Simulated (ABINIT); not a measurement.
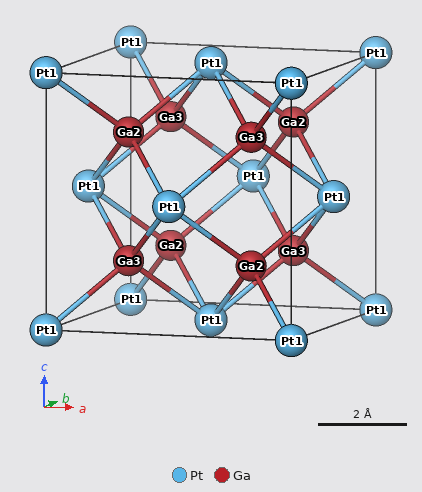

**Figure 1.** The structure (ball-and-stick view of the cell 4 times as large as that of the calculation, set on its symmetry axes, seen slightly off an axis; atoms are numbered from 1 in the order of the input). An atom can appear more than once, as a periodic image.

# Positron calculation, with input and output: Ga$_{2}$Pt (part 1 of 2)

System: Ga$_{2}$Pt (Fm-3m, 3 atoms in the cell).
Method: Kohn-Sham DFT of a periodic cell, LDA, JTH PAW LDA v2.0, no spin polarisation (ABINIT 10.8.3).

The structure derives from an entry of the Crystallography Open Database.

### The input
```
# Datasets
ndtset 2

# Pseudopotentials
pp_dirpath "./"
pseudos "Pt.LDA_PW-JTH.xml, Ga.LDA_PW-JTH.xml"

# Structure
acell 3*1.0 Angstrom
rprim
     0.0000000000     2.9555000000     2.9555000000
     2.9555000000     0.0000000000     2.9555000000
     2.9555000000     2.9555000000     0.0000000000
ntypat 2
znucl 78 31
natom 3
typat 1 2 2
xred
            0.0            0.0            0.0
            3/4            3/4            3/4
            1/4            1/4            1/4

# Plane-wave basis
ecut 13.0
pawecutdg 26.0

# Exchange and correlation
ixc 7

# SCF cycle
nstep 80

# Output
iomode 3
prteig 0
prtebands 0
prtwf 0

# Dataset 1: electrons
kptopt1 1
ngkpt1 6 6 6
nshiftk1 1
shiftk1 0.0 0.0 0.0
nband1 22
occopt1 3
tsmear1 0.00499791
tolvrs1 1.0e-10
prtden1 1

# Dataset 2: positron in the electrons' density
positron2 1
ixcpositron2 11
getden2 1
kptopt2 0
nkpt2 1
kpt2 0.0 0.0 0.0
nband2 1
occopt2 2
occ2 1.0
posocc2 1.0
toldfe2 1.0e-7
nline2 10
nnsclo2 2
optforces2 0
optstress2 0
prtden2 0
```

Command:
```bash
abinit run.abi > log 2>&1
```

### The program's output
```
.Version 10.8.3 of ABINIT
 DATASET    1 : space group Fm -3 m (#225); Bravais cF (face-center cubic)
================================================================================
 Values of the parameters that define the memory need for DATASET  1.
     intxc =       0    ionmov =       0      iscf =      17    lmnmax =      18
     lnmax =       6     mgfft =      27  mpssoang =       3    mqgrid =    3001
     natom =       3  nloc_mem =       2    nspden =       1   nspinor =       1
    nsppol =       1      nsym =      48    n1xccc =       1    ntypat =       2
    occopt =       3   xclevel =       1
       mpw =         797          nfft =       19683          nkpt =          16
 PAW method is used; the additional fine FFT grid is defined by:
   mgfftf=        40    nfftf =     64000
================================================================================
================================================================================

 DATASET    2 : space group Fm -3 m (#225); Bravais cF (face-center cubic)
================================================================================
 Values of the parameters that define the memory need for DATASET  2.
     intxc =       0    ionmov =       0      iscf =      17    lmnmax =      18
     lnmax =       6     mgfft =      27  mpssoang =       3    mqgrid =    3001
     natom =       3  nloc_mem =       2    nspden =       1   nspinor =       1
    nsppol =       1      nsym =      48    n1xccc =       1    ntypat =       2
    occopt =       2   xclevel =       1
       mpw =         375          nfft =       19683          nkpt =           1
 PAW method is used; the additional fine FFT grid is defined by:
   mgfftf=        40    nfftf =     64000
================================================================================
================================================================================

--------------------------------------------------------------------------------
------------- Echo of variables that govern the present computation ------------
--------------------------------------------------------------------------------
 -outvars: echo values of preprocessed input variables --------
            acell      1.8897261259E+00  1.8897261259E+00  1.8897261259E+00 Bohr
              amu      1.95080000E+02  6.97230000E+01
             ecut      1.30000000E+01 Hartree
           getden1          0
           getden2          1
              ixc           7
      ixcpositron1          1
      ixcpositron2         11
           jdtset        1    2
           kptopt1          1
           kptopt2          0
         kptrlatt        6    0    0      0    6    0      0    0    6
          kptrlen1     4.73910225E+01
          kptrlen2     3.00000000E+01
            natom           3
            nband1         22
            nband2          1
           ndtset           2
            ngfft          27      27      27
          ngfftdg          40      40      40
             nkpt1         16
             nkpt2          1
            nline1          4
            nline2         10
           nnsclo1          0
           nnsclo2          2
            nstep          80
             nsym          48
           ntypat           2
           occopt1          3
           occopt2          2
        optforces1          2
        optforces2          0
        optstress1          1
        optstress2          0
        pawecutdg      2.60000000E+01 Hartree
         positron1          0
         positron2          1
           prtden1          1
           prtden2          0
        prtebands           0
           prteig           0
            prtwf           0
            rprim      0.0000000000E+00  2.9555000000E+00  2.9555000000E+00
                       2.9555000000E+00  0.0000000000E+00  2.9555000000E+00
                       2.9555000000E+00  2.9555000000E+00  0.0000000000E+00
           shiftk1     0.00000000E+00  0.00000000E+00  0.00000000E+00
           shiftk2     5.00000000E-01  5.00000000E-01  5.00000000E-01
          spgroup         225
           toldfe1     0.00000000E+00 Hartree
           toldfe2     1.00000000E-07 Hartree
           tolvrs1     1.00000000E-10
           tolvrs2     0.00000000E+00
           tsmear1     4.99791000E-03 Hartree
           tsmear2     1.00000000E-02 Hartree
            typat      1  2  2
           useylm           1
           xangst      0.0000000000E+00  0.0000000000E+00  0.0000000000E+00
                       4.4332500000E+00  4.4332500000E+00  4.4332500000E+00
                       1.4777500000E+00  1.4777500000E+00  1.4777500000E+00
            xcart      0.0000000000E+00  0.0000000000E+00  0.0000000000E+00
                       8.3776283477E+00  8.3776283477E+00  8.3776283477E+00
                       2.7925427826E+00  2.7925427826E+00  2.7925427826E+00
             xred      0.0000000000E+00  0.0000000000E+00  0.0000000000E+00
                       7.5000000000E-01  7.5000000000E-01  7.5000000000E-01
                       2.5000000000E-01  2.5000000000E-01  2.5000000000E-01
            znucl       78.00000   31.00000

================================================================================

 chkinp: Checking input parameters for consistency, jdtset=   1.

 chkinp: Checking input parameters for consistency, jdtset=   2.

================================================================================
== DATASET  1 ==================================================================

--- !DatasetInfo
iteration_state: {dtset: 1, }
dimensions: {natom: 3, nkpt: 16, mband: 22, nsppol: 1, nspinor: 1, nspden: 1, mpw: 797, }
cutoff_energies: {ecut:  13.0, pawecutdg:  26.0, }
electrons: {nelect:   3.60000000E+01, charge:   0.00000000E+00, occopt:   3.00000000E+00, tsmear:   4.99791000E-03, }
meta: {optdriver: 0, ionmov: 0, optcell: 0, iscf: 17, paral_kgb: 0, }
...

 Exchange-correlation functional for the present dataset will be:
  LDA: Perdew-Wang 92 LSD fit to Ceperley-Alder data - ixc=7
  J.P.Perdew and Y.Wang, PRB 45, 13244 (1992)

 Real(R)+Recip(G) space primitive vectors, cartesian coordinates (Bohr,Bohr^-1):
 R(1)=  0.0000000  5.5850856  5.5850856  G(1)= -0.0895241  0.0895241  0.0895241
 R(2)=  5.5850856  0.0000000  5.5850856  G(2)=  0.0895241 -0.0895241  0.0895241
 R(3)=  5.5850856  5.5850856  0.0000000  G(3)=  0.0895241  0.0895241 -0.0895241
 Unit cell volume ucvol=  3.4843317E+02 bohr^3
 Angles (23,13,12)=  6.00000000E+01  6.00000000E+01  6.00000000E+01 degrees

 Coarse grid specifications (used for wave-functions):

 getcut: wavevector=  0.0000  0.0000  0.0000  ngfft=  27  27  27
         ecut(hartree)=     13.000   => boxcut(ratio)=   2.03111

 Fine grid specifications (used for densities):

 getcut: wavevector=  0.0000  0.0000  0.0000  ngfft=  40  40  40
         ecut(hartree)=     26.000   => boxcut(ratio)=   2.20629

 getcut : COMMENT -
  Note that boxcut > 2.2 ; recall that boxcut=Gcut(box)/Gcut(sphere) = 2
  is sufficient for exact treatment of convolution.
  Such a large boxcut is a waste : you could raise ecut
  e.g. ecut=   31.640263 Hartrees makes boxcut=2

--- Pseudopotential description ------------------------------------------------
- pspini: atom type   1  psp file is ./Pt.LDA_PW-JTH.xml
 Pseudopotential format is: paw10
 basis_size (lnmax)=  6 (lmn_size= 18), orbitals=   0   0   1   1   2   2
 Spheres core radius: rc_sph= 2.51621648
 Shapefunction is SIN type: shapef(r)=[sin(pi*r/rshp)/(pi*r/rshp)]**2
 Radius for shape functions =  2.25451594
 Compensation charge density is not taken into account in XC energy/potential

- pspini: atom type   2  psp file is ./Ga.LDA_PW-JTH.xml
 Pseudopotential format is: paw10
 basis_size (lnmax)=  6 (lmn_size= 18), orbitals=   0   0   1   1   2   2
 Spheres core radius: rc_sph= 2.10359248
 Shapefunction is BESSEL type: shapef(r,l)=aa(1,l)*jl(q(1,l)*r)+aa(2,l)*jl(q(2,l)*r)
 Radius for shape functions =  1.80829011
 Compensation charge density is not taken into account in XC energy/potential

   2.70117393E+03                                ecore*ucvol(ha*bohr**3)
--------------------------------------------------------------------------------

================================================================================

--- !BeginCycle
iteration_state: {dtset: 1, }
solver: {iscf: 17, nstep: 80, nline: 4, wfoptalg: 10, }
tolerances: {tolvrs: 1.00E-10, }
...

     iter   Etot(hartree)      deltaE(h)  residm     nres2
 ETOT  1  -185.67261698846    -1.857E+02 1.917E-01 7.876E+00
 ETOT  2  -185.90236824990    -2.298E-01 2.356E-02 5.430E+00
 ETOT  3  -185.85001022723     5.236E-02 3.972E-03 2.508E-01
 ETOT  4  -185.85618022864    -6.170E-03 8.193E-04 9.878E-02
 ETOT  5  -185.85628731753    -1.071E-04 1.029E-03 4.425E-02
 ETOT  6  -185.85620646540     8.085E-05 1.640E-04 1.792E-02
 ETOT  7  -185.85618447512     2.199E-05 2.938E-04 2.084E-03
 ETOT  8  -185.85618469638    -2.213E-07 7.674E-05 1.331E-04
 ETOT  9  -185.85618742582    -2.729E-06 1.842E-04 1.378E-04
 ETOT 10  -185.85618694633     4.795E-07 5.880E-05 5.381E-05
 ETOT 11  -185.85618671413     2.322E-07 1.467E-04 1.949E-07
 ETOT 12  -185.85618674714    -3.301E-08 4.412E-05 1.332E-06
 ETOT 13  -185.85618674184     5.296E-09 1.125E-04 1.330E-07
 ETOT 14  -185.85618674194    -9.101E-11 3.288E-05 1.194E-08
 ETOT 15  -185.85618674214    -2.022E-10 8.228E-05 1.766E-08
 ETOT 16  -185.85618674208     6.287E-11 2.380E-05 1.775E-10
 ETOT 17  -185.85618674209    -1.168E-11 5.823E-05 3.257E-11

 At SCF step   17       nres2   =  3.26E-11 < tolvrs=  1.00E-10 =>converged.

 Cartesian components of stress tensor (hartree/bohr^3)
  sigma(1 1)=  1.20277136E-04  sigma(3 2)=  0.00000000E+00
  sigma(2 2)=  1.20277136E-04  sigma(3 1)=  0.00000000E+00
  sigma(3 3)=  1.20277136E-04  sigma(2 1)=  0.00000000E+00

--- !ResultsGS
iteration_state: {dtset: 1, }
comment   : Summary of ground state results
lattice_vectors:
- [  0.0000000,   5.5850856,   5.5850856, ]
- [  5.5850856,   0.0000000,   5.5850856, ]
- [  5.5850856,   5.5850856,   0.0000000, ]
lattice_lengths: [   7.89850,    7.89850,    7.89850, ]
lattice_angles: [ 60.000,  60.000,  60.000, ] # degrees, (23, 13, 12)
lattice_volume:   3.4843317E+02
convergence: {deltae: -1.168E-11, res2:  3.257E-11, residm:  5.823E-05, diffor: null, }
etotal    :  -1.85856187E+02
entropy   :   0.00000000E+00
fermie    :   2.44709953E-01
cartesian_stress_tensor: # hartree/bohr^3
- [  1.20277136E-04,   0.00000000E+00,   0.00000000E+00, ]
- [  0.00000000E+00,   1.20277136E-04,   0.00000000E+00, ]
- [  0.00000000E+00,   0.00000000E+00,   1.20277136E-04, ]
pressure_GPa:  -3.5387E+00
xred      :
- [  0.0000E+00,   0.0000E+00,   0.0000E+00, Pt]
- [  7.5000E-01,   7.5000E-01,   7.5000E-01, Ga]
- [  2.5000E-01,   2.5000E-01,   2.5000E-01, Ga]
cartesian_forces: # hartree/bohr
- [ -2.51100788E-31,  -2.51100788E-31,   2.51100788E-31, ]
- [  1.25550394E-31,   1.25550394E-31,  -8.78852758E-31, ]
- [  1.25550394E-31,   1.25550394E-31,   6.27751970E-31, ]
force_length_stats: {min:   4.34919323E-31, max:   8.96609153E-31, mean:   6.61302487E-31, }
...

 Integrated electronic density in atomic spheres:
 ------------------------------------------------
 Atom  Sphere_radius  Integrated_density
    1        2.51622          8.80886361
    2        2.10359         11.04808126
    3        2.10359         11.04808126

================================================================================

 ----iterations are completed or convergence reached----
```

Cost: a run of the ABINIT calculation behind this (3 atoms in its input) took 13 s (wall time) on one thread of Arm Neoverse V2. The host was shared with other jobs, which can slow a run.
